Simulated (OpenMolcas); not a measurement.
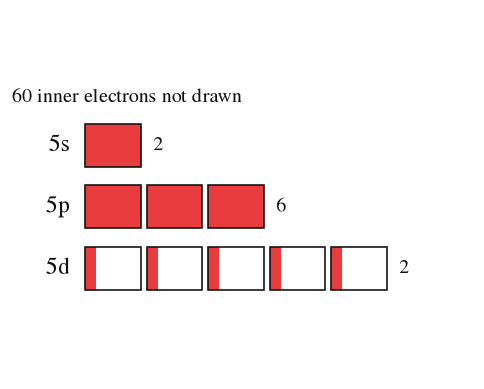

Fig. 1: The outer shells of the leading configuration of the lowest level: a box for each of the 2l + 1 orbitals, shaded by the share of the shell that is filled, with the electron count at the right.

Multiconfigurational calculation for Ir⁷⁺

Ir⁷⁺. Computed at this level: state-averaged CASSCF, active space 2 electrons in the shell 5d, basis ANO-RCC-VDZ, DKH2 scalar Hamiltonian, spin-orbit coupling by RASSI with atomic mean-field integrals (OpenMolcas).

## The input
```
&GATEWAY
Coord
1

Ir 0.0 0.0 0.0
Basis=ANO-RCC-VDZ
Group=XYZ
NoMove
AngMom=0.0 0.0 0.0
AMFI
&SEWARD
&RASSCF
FileOrb=start.orb
Symmetry=1
Spin=3
nActEl=2 0 0
Inactive=15 19
Ras2=5 0
CIRoot=10 10 1
SDav=10
CIMx=300
Iter=120 100
PrWF=0.3
OrbListing=Nothing
MaxOrb=0
Atom
>>> COPY $Project.JobIph JOB001
&RASSCF
FileOrb=start.orb
Symmetry=1
Spin=1
nActEl=2 0 0
Inactive=15 19
Ras2=5 0
CIRoot=15 15 1
SDav=15
CIMx=300
Iter=120 100
PrWF=0.3
OrbListing=Nothing
MaxOrb=0
Atom
>>> COPY $Project.JobIph JOB002
&RASSI
NrOfJobIphs=2 10 15
1 2 3 4 5 6 7 8 9 10
1 2 3 4 5 6 7 8 9 10 11 12 13 14 15
IphNames
JOB001
JOB002
EJob
SpinOrbit
DIPRint=1.0
SOCoupling=1000.0
Subsets=2
MEES
Property=10
'ANGMOM' 1 'ANGMOM' 2 'ANGMOM' 3 'MLTPL  1' 1 'MLTPL  1' 2 'MLTPL  1' 3
'AMFI' 1 'AMFI' 2 'AMFI' 3 'MLTPL  2' 6
SOProperty=3
'ANGMOM' 1 'ANGMOM' 2 'ANGMOM' 3
```

The file start.orb holds starting orbitals from an earlier step. A driver script formed the levels outside the program, from RASSI's spin-orbit matrix and the active-space energies, averaged over the components of each term or state.

Hardware: 1 CPU thread, shared host.

Command:
```bash
OMP_NUM_THREADS=1 MOLCAS_MEM=2252 MOLCAS_PROJECT=a pymolcas a.inp > a.log  # once for each step of the input, in one work folder
```

## Output (extracts)
```
--- SEWARD ---
Basis set label: IR.ANO-RCC...7S6P4D1F.

      Electronic valence basis set:
      ------------------
      Associated Effective Charge  77.000000 au
      Associated Actual Charge     77.000000 au
      Nuclear Model: Point charge

      Shell  nPrim  nBasis  Cartesian Spherical Contaminant
         s      24       7        X
         p      21       6        X
         d      15       4                 X
         f      11       1                 X
                  Relativistic Douglas-Kroll-Hess integrals:
                    - DKH order of Hamiltonian: 2
                    - DKH order of Properties : 0
                  Atomic mean-field integrals
--- RASSCF ---
Wave function specifications:
      -----------------------------

      Number of closed shell electrons          68
      Number of electrons in active shells       2
      Max number of holes in RAS1 space          0
      Max nr of electrons in RAS3 space          0
      Number of inactive orbitals               34
      Number of active orbitals                  5
      Number of secondary orbitals              13
      Spin quantum number                      1.0
      State symmetry                             1
Orbital specifications:
      -----------------------

      Symmetry species                           1   2
                                                ag  au
      Frozen orbitals                            0   0
      Inactive orbitals                         15  19
      Active orbitals                            5   0
      RAS1 orbitals                              0   0
      RAS2 orbitals                              5   0
      RAS3 orbitals                              0   0
      Secondary orbitals                         7   6
      Deleted orbitals                           0   0
      Number of basis functions                 27  25
      Number of CSFs                            10
      Number of root(s) required                10
      Iter CI   SX   CI       RASSCF       Energy    max ROT     max BLB   max BLB  Level Ln srch  Step   QN
          iter iter root      energy       change     param      element    value   shift minimum  type update
 Nr of preliminary CI iterations:   1
      Total energies have been shifted. Add               -17000.00 au
        1   1    7    0  -798.55432592    0.00E+00   2.95E-01*  19  22 2  5.91E-01*  0.00   0.00    SX    NO
        2   1    6    0  -799.20648302   -6.52E-01*  2.35E-02   13  19 1 -5.68E-02*  0.00   0.00    SX    NO
        3   1    5    0  -799.21119011   -4.71E-03*  2.22E-03   19  22 2  3.54E-03*  0.00   0.00    SX    NO
        4   1    4    0  -799.21121369   -2.36E-05*  2.74E-04   19  22 2  4.98E-04*  0.00   0.00    SX    NO
        5   1    4    0  -799.21121407   -3.75E-07*  3.86E-05   17  23 2  6.80E-05   0.00   0.88    QN   YES
        6   1    3    0  -799.21121408   -8.76E-09   6.69E-07   19  22 2  3.40E-06   0.00   1.01    QN   YES
      Convergence after  6 iterations
        7   1    3    0  -799.21121408    3.64E-12   6.69E-07   15  21 1  1.87E-07   0.00   1.01    QN   YES
      Natural orbitals and occupation numbers for root  1
      sym 1:  -0.000000   0.604165   0.395835   0.604165   0.395835
      Natural orbitals and occupation numbers for root  2
      sym 1:   0.839464  -0.000000   0.839464   0.160536   0.160536
      Natural orbitals and occupation numbers for root  3
      sym 1:  -0.000000   0.854661   0.145339   0.145339   0.854661
::    RASSCF root number  1 Total energy: -17799.23146001
::    RASSCF root number  2 Total energy: -17799.23146001
::    RASSCF root number  3 Total energy: -17799.23146001
::    RASSCF root number  4 Total energy: -17799.23146001
::    RASSCF root number  5 Total energy: -17799.23146001
::    RASSCF root number  6 Total energy: -17799.23146001
::    RASSCF root number  7 Total energy: -17799.23146001
::    RASSCF root number  8 Total energy: -17799.16397357
::    RASSCF root number  9 Total energy: -17799.16397357
::    RASSCF root number 10 Total energy: -17799.16397357
--- RASSCF ---
Wave function specifications:
      -----------------------------

      Number of closed shell electrons          68
      Number of electrons in active shells       2
      Max number of holes in RAS1 space          0
      Max nr of electrons in RAS3 space          0
      Number of inactive orbitals               34
      Number of active orbitals                  5
      Number of secondary orbitals              13
      Spin quantum number                      0.0
      State symmetry                             1
Orbital specifications:
      -----------------------

      Symmetry species                           1   2
                                                ag  au
      Frozen orbitals                            0   0
      Inactive orbitals                         15  19
      Active orbitals                            5   0
      RAS1 orbitals                              0   0
      RAS2 orbitals                              5   0
      RAS3 orbitals                              0   0
      Secondary orbitals                         7   6
      Deleted orbitals                           0   0
      Number of basis functions                 27  25
      Number of CSFs                            15
      Number of root(s) required                15
      Iter CI   SX   CI       RASSCF       Energy    max ROT     max BLB   max BLB  Level Ln srch  Step   QN
          iter iter root      energy       change     param      element    value   shift minimum  type update
 Nr of preliminary CI iterations:   1
      Total energies have been shifted. Add               -17000.00 au
        1   1    4    0  -799.14087177    0.00E+00  -4.65E-03   20  27 1 -3.32E-03*  0.00   0.00    SX    NO
        2   1    5    0  -799.14097948   -1.08E-04*  4.68E-04   17  23 2 -1.25E-03*  0.00   0.00    SX    NO
        3   1    4    0  -799.14098114   -1.66E-06*  7.19E-05   11  19 1 -1.32E-04*  0.00   0.00    SX    NO
        4   1    3    0  -799.14098118   -3.52E-08*  1.01E-05   17  23 2 -2.40E-05   0.00   0.00    SX    NO
        5   1    3    0  -799.14098118   -7.75E-10   1.34E-06   17  23 2  3.23E-06   0.00   0.87    QN   YES
      Convergence after  5 iterations
        6   1    3    0  -799.14098118   -3.64E-12   1.34E-06   15  21 1  3.34E-08   0.00   0.87    QN   YES
      Natural orbitals and occupation numbers for root  1
      sym 1:   0.571429   0.044681   0.273372   0.571429   0.539090
      Natural orbitals and occupation numbers for root  2
      sym 1:   0.571429   0.528128   0.571429   0.033545   0.295470
      Natural orbitals and occupation numbers for root  3
      sym 1:   0.124542   0.161992   0.570609   0.571429   0.571429
::    RASSCF root number  1 Total energy: -17799.17118974
::    RASSCF root number  2 Total energy: -17799.17118974
::    RASSCF root number  3 Total energy: -17799.17118974
::    RASSCF root number  4 Total energy: -17799.17118974
::    RASSCF root number  5 Total energy: -17799.17118974
::    RASSCF root number  6 Total energy: -17799.13978123
::    RASSCF root number  7 Total energy: -17799.13978123
::    RASSCF root number  8 Total energy: -17799.13978123
::    RASSCF root number  9 Total energy: -17799.13978123
::    RASSCF root number 10 Total energy: -17799.13978123
::    RASSCF root number 11 Total energy: -17799.13978123
::    RASSCF root number 12 Total energy: -17799.13978123
::    RASSCF root number 13 Total energy: -17799.13978123
::    RASSCF root number 14 Total energy: -17799.13978123
::    RASSCF root number 15 Total energy: -17799.00073788
--- RASSI ---
SPIN-FREE ENERGIES:
  (Shifted by EMIN (a.u.) =     -17799.2314600068)

 SF State       Relative EMIN(au)   Rel lowest level(eV)    D:o, cm**(-1)      L_eff

     1             0.0000000000        0.0000000000              0.0000         3.0
     2             0.0000000000        0.0000000000              0.0000         3.0
     3             0.0000000000        0.0000000000              0.0000         3.0
     4             0.0000000000        0.0000000000              0.0000         3.0
     5             0.0000000000        0.0000000000              0.0000         3.0
     6             0.0000000000        0.0000000000              0.0000         3.0
     7             0.0000000000        0.0000000000              0.0000         3.0
    11             0.0602702704        1.6400376060          13227.7954         2.0
    12             0.0602702704        1.6400376060          13227.7954         2.0
    13             0.0602702704        1.6400376060          13227.7954         2.0
    14             0.0602702704        1.6400376060          13227.7954         2.0
    15             0.0602702704        1.6400376060          13227.7954         2.0
    10             0.0674864392        1.8363995645          14811.5614         1.0
     8             0.0674864392        1.8363995645          14811.5614         1.0
     9             0.0674864392        1.8363995645          14811.5614         1.0
    16             0.0916787728        2.4947064967          20121.1649         4.0
    17             0.0916787728        2.4947064967          20121.1649         4.0
    18             0.0916787728        2.4947064967          20121.1649         4.0
    19             0.0916787728        2.4947064967          20121.1649         4.0
    20             0.0916787728        2.4947064967          20121.1649         4.0
    21             0.0916787728        2.4947064967          20121.1649         4.0
    22             0.0916787728        2.4947064967          20121.1649         4.0
    23             0.0916787728        2.4947064967          20121.1649         4.0
    24             0.0916787728        2.4947064967          20121.1649         4.0
    25             0.2307221224        6.2782687882          50637.6528         0.0
     Dipole printing threshold changed to   1.00000000E+00
Eigenvalues of complex Hamiltonian:
   -----------------------------------
  (Shifted by EMIN (a.u.) =     -17799.2314600068)

 SO State       Relative EMIN(au)   Rel lowest level(eV)    D:o, cm**(-1)     J-value

     1            -0.0678785195        0.0000000000              0.0000         1.4
     2            -0.0678785195        0.0000000000              0.0000         1.6
     3            -0.0678785195        0.0000000000              0.0000         1.6
     4            -0.0678785195        0.0000000000              0.0000         1.3
     5            -0.0678785195        0.0000000000              0.0000         1.8
     6            -0.0133598619        1.4835282499          11965.4623         2.2
     7            -0.0133598619        1.4835282499          11965.4623         2.5
     8            -0.0133598619        1.4835282499          11965.4623         2.6
     9            -0.0133598619        1.4835282499          11965.4623         1.9
    10            -0.0133598619        1.4835282499          11965.4623         2.0
    11            -0.0133598619        1.4835282499          11965.4623         2.5
    12            -0.0133598619        1.4835282499          11965.4623         2.8
    13             0.0204862799        2.4045286872          19393.8318         0.0
    14             0.0287815857        2.6302554564          21214.4410         3.0
    15             0.0287815857        2.6302554564          21214.4410         3.1
    16             0.0287815857        2.6302554564          21214.4410         2.4
    17             0.0287815857        2.6302554564          21214.4410         3.1
    18             0.0287815857        2.6302554564          21214.4410         3.8
    19             0.0287815857        2.6302554564          21214.4410         2.4
    20             0.0287815857        2.6302554564          21214.4410         3.5
    21             0.0287815857        2.6302554564          21214.4410         3.4
    22             0.0287815857        2.6302554564          21214.4410         3.7
    23             0.0409427596        2.9611778570          23883.5101         1.2
    24             0.0409427596        2.9611778571          23883.5101         1.6
    25             0.0409427596        2.9611778570          23883.5101         1.6
    26             0.0409427596        2.9611778571          23883.5101         1.5
    27             0.0409427596        2.9611778570          23883.5101         1.9
    28             0.0541265774        3.3199278144          26777.0237         0.6
    29             0.0541265774        3.3199278144          26777.0237         0.6
    30             0.0541265774        3.3199278144          26777.0237         1.0
    31             0.1029767726        4.6492093454          37498.4022         3.5
    32             0.1029767726        4.6492093454          37498.4022         3.7
    33             0.1029767726        4.6492093454          37498.4022         3.4
    34             0.1029767726        4.6492093454          37498.4022         2.8
    35             0.1029767726        4.6492093454          37498.4022         2.5
    36             0.1029767726        4.6492093454          37498.4022         3.3
    37             0.1029767726        4.6492093454          37498.4022         2.9
    38             0.1029767726        4.6492093454          37498.4022         3.4
    39             0.1029767726        4.6492093454          37498.4022         3.1
    40             0.1146128839        4.9658440631          40052.2335         1.1
    41             0.1146128839        4.9658440631          40052.2335         1.7
Weights of the five most important spin-orbit-free states for each spin-orbit state.

 SO State  Total energy (au)           Spin-free states, spin, and weights
 -------------------------------------------------------------------------------------------------------
    1        -0.067879       7 1.0  0.2545    6 1.0  0.2462    3 1.0  0.1556    5 1.0  0.0791    2 1.0  0.0562
    2        -0.067879       4 1.0  0.2193    3 1.0  0.1937    5 1.0  0.1578    2 1.0  0.1103    6 1.0  0.0823
    3        -0.067879       2 1.0  0.2717    1 1.0  0.1950    5 1.0  0.1877    4 1.0  0.1349   11 0.0  0.0450
    4        -0.067879       7 1.0  0.2947    6 1.0  0.2182    5 1.0  0.1385    3 1.0  0.0968    2 1.0  0.0643
    5        -0.067879       1 1.0  0.2727    4 1.0  0.1996    3 1.0  0.1412    2 1.0  0.1293    5 1.0  0.0688
    6        -0.013360       7 1.0  0.6171    5 1.0  0.0981    2 1.0  0.0850    3 1.0  0.0754    1 1.0  0.0549
    7        -0.013360       6 1.0  0.4107    3 1.0  0.1737    4 1.0  0.1249    7 1.0  0.0893    2 1.0  0.0875
    8        -0.013360       4 1.0  0.2419    1 1.0  0.2359    5 1.0  0.1847    6 1.0  0.1436    2 1.0  0.0993
    9        -0.013360       5 1.0  0.4694    3 1.0  0.1693    1 1.0  0.1286    4 1.0  0.0997    7 1.0  0.0573
   10        -0.013360       3 1.0  0.2114    1 1.0  0.1988    7 1.0  0.1631    4 1.0  0.1598    6 1.0  0.1100
   11        -0.013360       2 1.0  0.2851    6 1.0  0.1844    1 1.0  0.1650    3 1.0  0.1462    5 1.0  0.1108
   12        -0.013360       2 1.0  0.3143    4 1.0  0.2564    3 1.0  0.1430    1 1.0  0.1297    6 1.0  0.0762
```

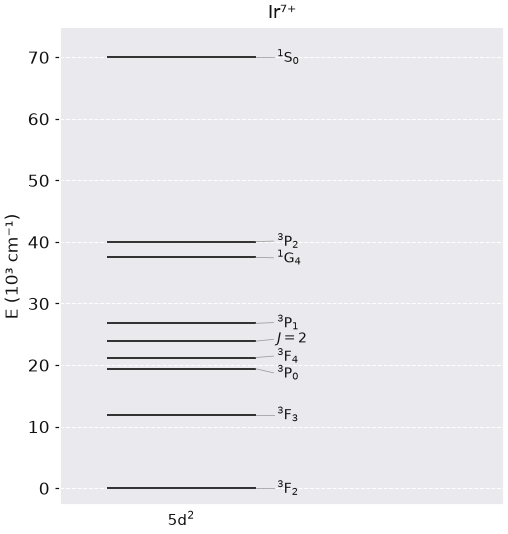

Fig. 2: Level diagram of Ir⁷⁺. The lowest level is 5d² ³F₂. The first excited level, 5d² ³F₃, lies at 12,000 cm⁻¹. The ground term spreads over 21,200 cm⁻¹ in the order J = 2, 3, 4, a normal multiplet. All levels drawn have even parity, so no electric dipole line joins them. The leading LS term holds 83 % of a level on average, 88 % of the ground level. The ground level has g = 0.708. Spin-orbit coupling puts the ground level 14,900 cm⁻¹ below the lowest spin-free term.

| Configuration | Level | E (cm⁻¹) | LS purity (%) |
| --- | --- | --- | --- |
| 5d² | ³F₂ | 0 | 88 |
| 5d² | ³F₃ | 11,970 | 100 |
| 5d² | ³P₀ | 19,390 | 91 |
| 5d² | ³F₄ | 21,210 | 85 |
| 5d² | J = 2 (even, mixed) | 23,880 | 47 |
| 5d² | ³P₁ | 26,780 | 100 |
| 5d² | ¹G₄ | 37,500 | 85 |
| 5d² | ³P₂ | 40,050 | 55 |
| 5d² | ¹S₀ | 69,990 | 91 |

## Results in brief

| quantity | value |
| --- | --- |
| outcome | converged |
| lowest level | 5d² ³F₂ |
| first excited level | 5d² ³F₃, 11,965 cm⁻¹ (measured: 12,672) |
| energy of the lowest spin-free term | −17799.23146 hartree |
| energy of the lowest spin-orbit level | −17799.29934 hartree |
| largest spread among components of a term | 0.0 cm⁻¹ |
| wall time | 4.8 s |

## Remarks

Without dynamic correlation the splittings between terms come out too large, often by 20 to 50 %. Limits: small basis contracted for the neutral atom, rough for a high charge; only configurations of the active space are included.
